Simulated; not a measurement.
# SnS2 (layers cut from the bulk crystal): band gap by G0W0 on PBE

Aim: the quasiparticle gap of SnS2 (layers cut from the bulk crystal), starting from PBE.

Program: an electronic-structure code. Level of theory: PBE, then G0W0 on it, plane waves, PAW. Results are calculated unless marked as measured.

### Step 1. Set-up

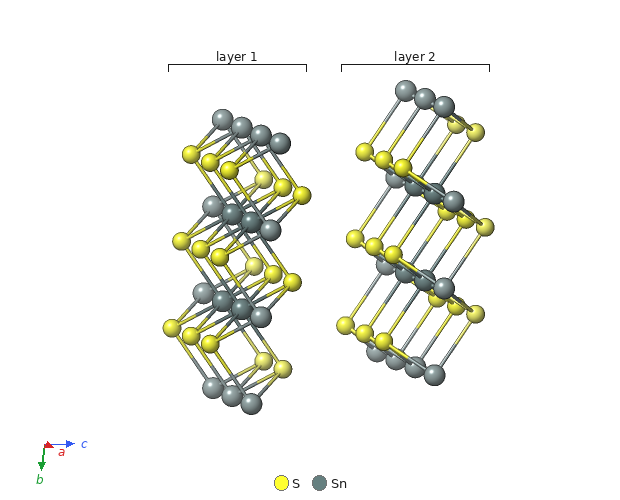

Start, viewed from the side, with the c axis across the page; sulfur yellow, tin teal. 2×2×1 cells are drawn. Some periodic images of atoms are drawn too.

The cell holds 6 atoms: 4 S and 2 Sn. Cell: a = 3.676 Å, b = 3.676 Å, c = 45.400 Å, α = 90.0°, β = 90.0°, γ = 120.0°. It derives from SnS2. Regions: layer 1, 3 atoms (2 S and 1 Sn); layer 2, 3 atoms (2 S and 1 Sn). Vacuum lies along c.

As a file:

```cif
data_structure
_symmetry_space_group_name_H-M 'P 1'
_symmetry_Int_Tables_number 1
_cell_length_a 3.6758
_cell_length_b 3.6758
_cell_length_c 45.4000
_cell_angle_alpha 90.000
_cell_angle_beta 90.000
_cell_angle_gamma 120.000
_cell_volume 531.25
loop_
_atom_site_label
_atom_site_type_symbol
_atom_site_fract_x
_atom_site_fract_y
_atom_site_fract_z
_atom_site_occupancy
S1 S 0.00000 0.00000 0.39987 1
Sn2 Sn 0.33333 0.66667 0.43206 1
S3 S 0.66667 0.33333 0.46424 1
S4 S 0.00000 0.00000 0.53576 1
Sn5 Sn 0.66667 0.33333 0.56795 1
S6 S 0.33333 0.66667 0.60013 1
```

The start is a generated structure, not a measured one. At the settings of the band run the largest force is still 0.09 eV/Å. The Coulomb interaction is cut off across the vacuum.

### Step 2. Relaxation

A relaxation at this level of theory: leftover forces would pass straight into the levels.

This step: DFT, PBE-D3(BJ), plane waves, PAW; PAW set soft_1.

input.yaml reads:

```yaml
crystal:
  lattice:
    - [3.6758468805, 0.0, 0.0]
    - [-1.8379234403, 3.1833767789, 0.0]
    - [0.0, 0.0, 45.4]
  atoms:
    - { symbol: S, position: [0.0, 0.0, 0.3998729221] }
    - { symbol: Sn, position: [0.33333333, 0.66666666, 0.4320580793] }
    - { symbol: S, position: [0.66666667, 0.33333334, 0.4642355733] }
    - { symbol: S, position: [0.0, 0.0, 0.5357644267] }
    - { symbol: Sn, position: [0.66666667, 0.33333334, 0.567949584] }
    - { symbol: S, position: [0.33333333, 0.66666666, 0.6001270779] }
  periodic: [true, true, false]
kpoints:
  mp_grid: { grid: [6, 6, 1] }
hamiltonian:
  xc: pbe
  dispersion: d3bj
  pseudopotentials: { kind: paw, paw: { folder: soft_1 } }
scf:
  occupations: { method: fermi_dirac, width: 0.02 }
relax:
  f_tol: 0.01
  max_steps: 100
  cell: {}
output:
  write_density: true
  write_potential: true
  elf: true
  volumetric_format: npy
```

Command:

```sh
dft run input.yaml --threads 4 --pin off --max-ram 17510MiB --backend cpu --events-out ev --progress --plain --runs-dir out
```

Numbers of over 12 decimals in the logs are rounded to 6 here.

Output:

```text
Engine: dft, aarch64-unknown-linux-gnu
Pseudopotentials: kind: paw
Pseudopotential: S, paw, valence charge 6, recommended cutoff 420 eV (normal), soft_1/S.paw
Pseudopotential: Sn, paw, valence charge 14, recommended cutoff 420 eV (normal), soft_1/Sn.paw
Functional definition: PBE
  parameter kappa = 0.804
  parameter beta = 0.066725
  exchange = pbe_x(kappa = kappa, mu = beta*pi^2/3)
  correlation = pbe_c(beta = beta)
Crystal: 6 atoms, lattice volume = 531.253 Å³
Basis set: ecut = 420 eV, 10351 PW (Γ), exchange–correlation on 50×50×640 points (8 copies of the dense FFT grid, shifted against one another)
Bands: 32, of which v1, the nominal top of the filled ones, is band 26 counted from 1 (25 counted from 0)
Symmetry: 6 space group operations
Space group: P3m1 (ITA 156), of the structure as read, at distance tolerance 8.1e-5 Å
k-points: 7 of 36 (time reversal used)
Non-local potential: S, projectors of the file, l = 0: 2, l = 1: 2, l = 2: 1
Non-local potential: Sn, projectors of the file, l = 0: 2, l = 1: 2, l = 2: 2, l = 3: 1
PAW form: soft (Blöchl's): semilocal exchange-correlation on the pseudo side does not see the compensation charge
PAW one-centre angular grid: S, 110 points (default); XC on 64 Gauss nodes
PAW one-centre angular grid: Sn, 590 points (default); XC on 64 Gauss nodes
Initial density: superposition of atomic densities (neutral atoms: chi_scale 0, normalization atom)
Initial wavefunctions: pseudopotential atomic-orbital guess
Functional: x = pbe(κ = 0.804, μ = 0.219515), c = pbe(β = 0.066725)
SCF iter   1: F=—  HF=-15661.724683 eV  |F-HF|=—  |Δ(HF+E_count)|=         —  Δρ=2.08e-2  dr2=3.61e0  ethr=3.10e-3  ⟨swp⟩=18.1  Hψ=1937  notcnv=0
preconditioner: auto → Resta (q_TF=auto, 1.852 Å⁻¹)  ε∞=1.6  [insulator: Δε(μ)=2.038 eV  Ē_g=15.154 eV  σ=0.020 eV  W_gap=1.00  n_scr=26 (ndim 8)  ℏωp=11.6 eV  f_vac=0.715  D(μ)=0.00/eV (n_scr^D=0)  ε∞_Penn≈1.6  vacuum switching on, ρ_ref=1.7e-2 e/Å³]
SCF iter   2: F=—  HF=-15660.716928 eV  |F-HF|=—  |Δ(HF+E_count)|=    1.01e0  Δρ=8.61e-3  dr2=3.46e-1  ethr=3.10e-3  ⟨swp⟩=5.0  Hψ=641  notcnv=0  defer=13
SCF iter   3: F=—  HF=-15660.671221 eV  |F-HF|=—  |Δ(HF+E_count)|=   4.57e-2  Δρ=4.15e-3  dr2=6.42e-2  ethr=6.66e-4  ⟨swp⟩=4.1  Hψ=434  notcnv=0  defer=13
SCF iter   4: F=—  HF=-15660.671193 eV  |F-HF|=—  |Δ(HF+E_count)|=   2.79e-5  Δρ=1.08e-3  dr2=8.39e-3  ethr=1.24e-4  ⟨swp⟩=3.9  Hψ=446  notcnv=0  defer=13
SCF iter   5: F=—  HF=-15660.674649 eV  |F-HF|=—  |Δ(HF+E_count)|=   3.46e-3  Δρ=7.62e-4  dr2=2.70e-2  ethr=1.61e-5  ⟨swp⟩=5.0  Hψ=565  notcnv=0  defer=13  recentre
SCF iter   6: F=—  HF=-15660.671511 eV  |F-HF|=—  |Δ(HF+E_count)|=   3.14e-3  Δρ=2.09e-4  dr2=1.45e-4  ethr=1.61e-5  ⟨swp⟩=3.6  Hψ=353  notcnv=0  defer=13
SCF iter   7: F=—  HF=-15660.671604 eV  |F-HF|=—  |Δ(HF+E_count)|=   9.27e-5  Δρ=8.62e-5  dr2=8.58e-5  ethr=2.79e-7  ⟨swp⟩=3.7  Hψ=520  notcnv=0  defer=13
SCF iter   8: F=—  HF=-15660.671631 eV  |F-HF|=—  |Δ(HF+E_count)|=   2.68e-5  Δρ=4.07e-5  dr2=2.80e-5  ethr=1.65e-7  ⟨swp⟩=2.9  Hψ=443  notcnv=0  defer=13
SCF iter   9: F=—  HF=-15660.671630 eV  |F-HF|=—  |Δ(HF+E_count)|=   1.12e-6  Δρ=2.30e-5  dr2=2.02e-5  ethr=5.38e-8  ⟨swp⟩=3.3  Hψ=445  notcnv=0  defer=13
SCF iter  10: F=—  HF=-15660.671628 eV  |F-HF|=—  |Δ(HF+E_count)|=   1.47e-6  Δρ=8.14e-6  dr2=2.60e-6  ethr=3.89e-8  ⟨swp⟩=1.9  Hψ=243  notcnv=0  defer=13
SCF iter  11: F=-15660.671628 eV  HF=-15660.671628 eV  |F-HF|=2.61e-8  |Δ(HF+E_count)|=   6.28e-8  Δρ=2.35e-6  dr2=4.89e-8  ethr=1.92e-10  ⟨swp⟩=14.9  Hψ=2592  notcnv=0
SCF 1 converged in 11 iterations: F = -15660.671628 eV  dr2 = 4.89e-8
  greatest PAW one-centre occupation: 0.993 electrons in one spin orbital (limit 2), on the Sn atom at site 4 (counted from 0), in its partial waves of l = 2
relax step   1: F+E_penalty+E_count = -15660.67162815 eV  Δ(F+E_penalty+E_count) = +0.000e0 eV  max|allowed force component| = 2.448e-1 eV/Å  Δτ_max = 0.0000 Å  P = +0.135 N/m  Ω = 531.253 Å³  fix = [c, alpha, beta]  reactions: c +0.000 N/m  (11 SCF iters, dr2 threshold 1.00e-7 eV, accepted)
[...]
relax step   2: F+E_penalty+E_count = -15660.66635597 eV  Δ(F+E_penalty+E_count) = +5.272e-3 eV  max|allowed force component| = 3.733e-1 eV/Å  Δτ_max = 0.1910 Å  P = -0.063 N/m  Ω = 522.444 Å³  energy of the carried Pulay correction = +1.789e-4 eV  fix = [c, alpha, beta]  (9 SCF iters, dr2 threshold 6.00e-7 eV, rejected (line search))
[...]
relax step   3: F+E_penalty+E_count = -15660.69110755 eV  Δ(F+E_penalty+E_count) = -1.948e-2 eV  max|allowed force component| = 2.502e-2 eV/Å  Δτ_max = 0.0916 Å  P = -0.057 N/m  Ω = 528.528 Å³  energy of the carried Pulay correction = +5.502e-5 eV  fix = [c, alpha, beta]  reactions: c -0.000 N/m  (14 SCF iters, accepted)
[...]
relax step   4: F+E_penalty+E_count = -15660.69510501 eV  Δ(F+E_penalty+E_count) = -3.997e-3 eV  max|allowed force component| = 1.803e-2 eV/Å  Δτ_max = 0.0496 Å  P = +0.193 N/m  Ω = 527.544 Å³  energy of the carried Pulay correction = +7.495e-5 eV  fix = [c, alpha, beta]  reactions: c +0.000 N/m  (9 SCF iters, dr2 threshold 3.91e-8 eV, accepted)
[...]
relax step   5: F+E_penalty+E_count = -15660.69640003 eV  Δ(F+E_penalty+E_count) = -1.295e-3 eV  max|allowed force component| = 4.587e-3 eV/Å  Δτ_max = 0.0540 Å  P = +0.157 N/m  Ω = 528.300 Å³  energy of the carried Pulay correction = +5.964e-5 eV  fix = [c, alpha, beta]  reactions: c +0.000 N/m  (9 SCF iters, dr2 threshold 2.54e-8 eV, accepted)
[...]
relax step   6: F+E_penalty+E_count = -15660.69651662 eV  Δ(F+E_penalty+E_count) = -1.166e-4 eV  max|allowed force component| = 2.297e-3 eV/Å  Δτ_max = 0.0091 Å  P = +0.043 N/m  Ω = 528.840 Å³  energy of the carried Pulay correction = +4.871e-5 eV  fix = [c, alpha, beta]  reactions: c +0.000 N/m  (7 SCF iters, dr2 threshold 1.70e-8 eV, accepted)
[...]
relax step   7: F+E_penalty+E_count = -15660.69647197 eV  Δ(F+E_penalty+E_count) = +4.465e-5 eV  max|allowed force component| = 2.298e-3 eV/Å  Δτ_max = 0.0000 Å  P = +0.042 N/m  Ω = 528.840 Å³  fix = [c, alpha, beta]  reactions: c +0.000 N/m  stress off target by 4.23e-2 N/m on what of the cell is left free  SCF on the basis re-selected at this cell (its energy is not comparable with the rows above)  (8 SCF iters)
basis re-selected at this cell: Δ(F+E_penalty+E_count) = +4.465e-5 eV, ΔP = -0.000 N/m vs the last step (what re-selecting the basis moved, of the pressure what is left beyond the Pulay correction that the steps carried, after the strain that the cell walked since its last selection, with what the two solves' SCF thresholds leave and, on support functions, any second-order correction that the steps lacked; it is no m [...]
SCF converged after 8 iterations
Free energy (F): -15660.696472 eV
Harris-Foulkes:  -15660.696472 eV  (|F-HF|=5.64e-11)
Internal energy: -15660.696472 eV  (E = F + TS)
E sigma→0 (E₀):  -15660.696472 eV
Fermi energy:    -6.001470 eV
--- Per-component energies (eV) ---
  E_band       = -918.440735
  E_kinetic    = 757.834507
  E_local      = -165920.748549  (includes V_loc(G=0)·N_el)
  E_nonlocal   = 428.750285
  E_hartree    = 82498.372035
  E_xc         = -604.579698
  E_vxc        = -488.055840  (∫ρ·V_xc dr)
  E_paw        = -11178.222291  (= ΣΔE_a)
  E_vpaw       = -692.965697  (= ΣTr[D̂ρ^β])
  E_aug_tail   = 0.000588  (compensation charges beyond the density's cutoff)
  E_ewald      = 78359.557927
  E_disp       = -1.661276  (pairwise vdW)
  E_smearing   = -0.000000  (= −TS)
  E_closure    = 0.000000  (closes the sum)
  Σ components = -15660.696472   (vs F -15660.696472, Δ=0.00e0)
--- Forces (eV/Å), atoms counted from 1 ---
  atom   1  S      0.00000000    -0.00000000    -0.00229832
  atom   2  Sn     0.00000000     0.00000000     0.00142584
  atom   3  S      0.00000000     0.00000000     0.00136445
  atom   4  S      0.00000000     0.00000000    -0.00205284
  atom   5  Sn    -0.00000000    -0.00000000     0.00003662
  atom   6  S     -0.00000000    -0.00000000     0.00152348
  max |Σ_I F_I| component: 7.65e-7 eV/Å
--- 2D stress c σ (N/m, compression-positive) ---
        0.042343       0.000000       0.000000
        0.000000       0.042343       0.000000
        0.000000       0.000000       0.000000
  P = ½ c Tr σ = 0.0423 N/m
--- Band table (eV; the first three rows and the last of 7) ---
  k-point 0: bands = [... 22 lower, -6.9182, -6.9182, -6.8440, -6.8440, -4.5501, -3.8996, -2.9694, -2.8930, ... 2 higher]
  k-point 1: bands = [... 22 lower, -7.6798, -6.9444, -6.8565, -6.7344, -3.8744, -3.7868, -2.1229, -1.9653, ... 2 higher]
  k-point 2: bands = [... 22 lower, -7.4987, -7.0399, -7.0281, -6.8631, -4.7990, -4.5801, -1.9305, -1.7241, ... 2 higher]
  k-point 6: bands = [... 22 lower, -7.7165, -7.4669, -7.4453, -7.1525, -4.1315, -4.0792, -0.9763, -0.7154, ... 2 higher]
--- Relaxed structure (6 steps of the walk, 5 accepted, 1 SCFs on fresh bases) ---
  F+E_penalty+E_count = -15660.69647197 eV   max|allowed force component| = 2.298e-3 eV/Å   (the final SCF, on the basis selected at the relaxed cell)
  cell:  # Å, volume = 528.8396 Å³
    - [3.667488, 2.8801901208146875e-11, 0]
    - [-1.833744, 3.176138, 0]
    - [0, 0, 45.4]
  atoms:
    - { symbol: S, position: [4.968298745589446e-18, 2.484149372794725e-18, 0.403011] }
    - { symbol: Sn, position: [0.333333, 0.666667, 0.435660] }
    - { symbol: S, position: [0.666667, 0.333333, 0.468255] }
    - { symbol: S, position: [-6.353738356254663e-18, -3.1768691781273355e-18, 0.531752] }
    - { symbol: Sn, position: [0.666667, 0.333333, 0.564356] }
    - { symbol: S, position: [0.333333, 0.666667, 0.596975] }
```

The job ended after 26 s (4 threads of Arm Neoverse V1, shared host; peak memory 0.82 GiB).

Relaxation path:

| step | energy less that of the first step (eV) | largest force component (eV/Å) | volume (Å³) |
| --- | --- | --- | --- |
| 1 | 0.0000 | 0.2448 | 531.25 |
| 2 | 0.0053 | 0.3733 | 522.44 |
| 3 | -0.0195 | 0.0250 | 528.53 |
| 4 | -0.0235 | 0.0180 | 527.54 |
| 5 | -0.0248 | 0.0046 | 528.30 |
| 6 | -0.0249 | 0.0023 | 528.84 |
| 7* | -0.0248 | 0.0023 | 528.84 |

Relaxation steps marked * repeat the geometry before them on a plane-wave basis chosen anew for their cell, so energy and pressure can jump there. Relaxation step 2 was tried and not accepted.

Forces are held to the 6 operations that the run works with; a distortion that breaks them can't arise in this run.

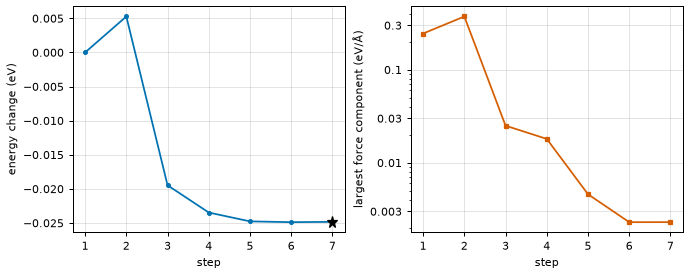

Energy and largest force along the relaxation. Stars mark steps on a basis chosen anew.

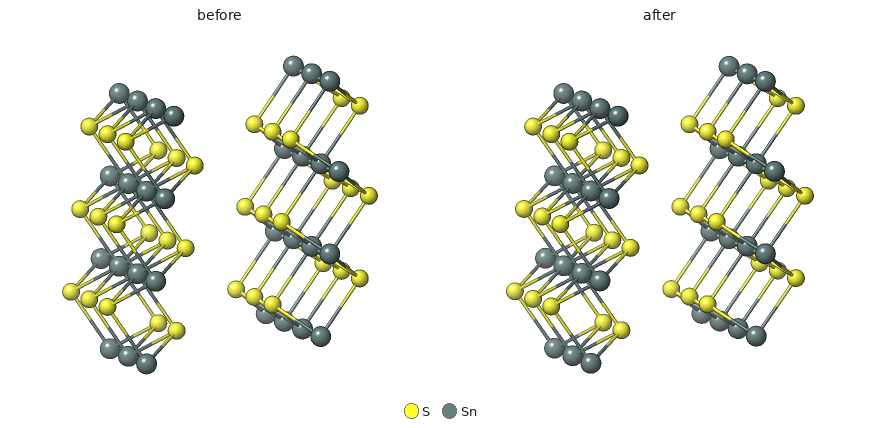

Before and after, at one scale.

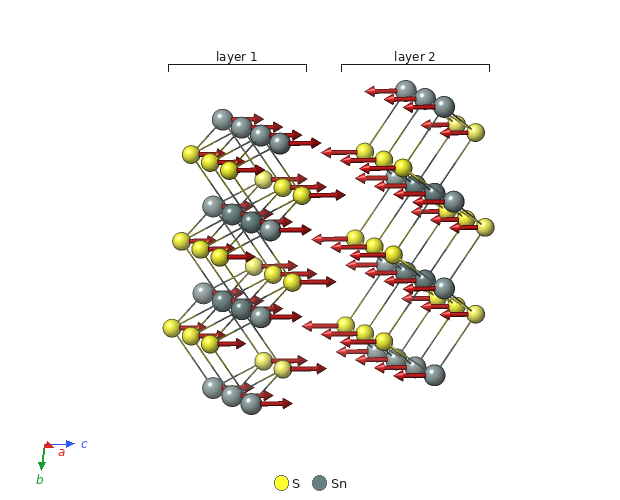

Displacements in the relaxation, exaggerated, measured against the changing cell; the longest in the cell stands for 0.18 Å. 2×2×1 cells are drawn. Some periodic images of atoms are drawn too.

| cell as run | before | after | change |
| --- | --- | --- | --- |
| a (Å) | 3.676 | 3.667 | -0.2 % |
| b (Å) | 3.676 | 3.667 | -0.2 % |

The atoms that moved most (Å, along periodic axes as changes of fractional coordinates times the final cell, across vacuum about the mean position):

| atom | dx | dy | dz | length |
| --- | --- | --- | --- | --- |
| S3 | 0.000 | 0.000 | 0.182 | 0.182 |
| S4 | 0.000 | 0.000 | -0.182 | 0.182 |
| Sn2 | 0.000 | 0.000 | 0.164 | 0.164 |
| Sn5 | 0.000 | 0.000 | -0.163 | 0.163 |
| S6 | 0.000 | 0.000 | -0.143 | 0.143 |
| S1 | 0.000 | 0.000 | 0.142 | 0.142 |

Final coordinates:

```xyz
6
Lattice="3.6675 0.0000 0.0000 -1.8337 3.1761 0.0000 0.0000 0.0000 45.4000" Properties=species:S:1:pos:R:3
S     0.0000    0.0000   18.2967
Sn    0.0000    2.1174   19.7790
S     1.8337    1.0587   21.2588
S     0.0000    0.0000   24.1415
Sn    1.8337    1.0587   25.6218
S     0.0000    2.1174   27.1026
```

(Part 1 of 2 ends here.)

[Paths, hosts, dates, memory and timing lines, banners, echoed tables and standing remarks are left out of the program output.]

[Logs are printed without paths, hosts, clocks, repeated set-up lines and the standing remarks that a program may print on its own settings, such as how far it seeks lower states.]

[Runs of the session that timed out or met a known fault of the program may be left out.]

[Cells called generated may have been cut or substituted from an entry of the Crystallography Open Database or the Materials Project.]

[Hosts, paths, dates, database ids (printed as entryN), source tags and the programs' standing remarks are cut or masked in the printed files.]
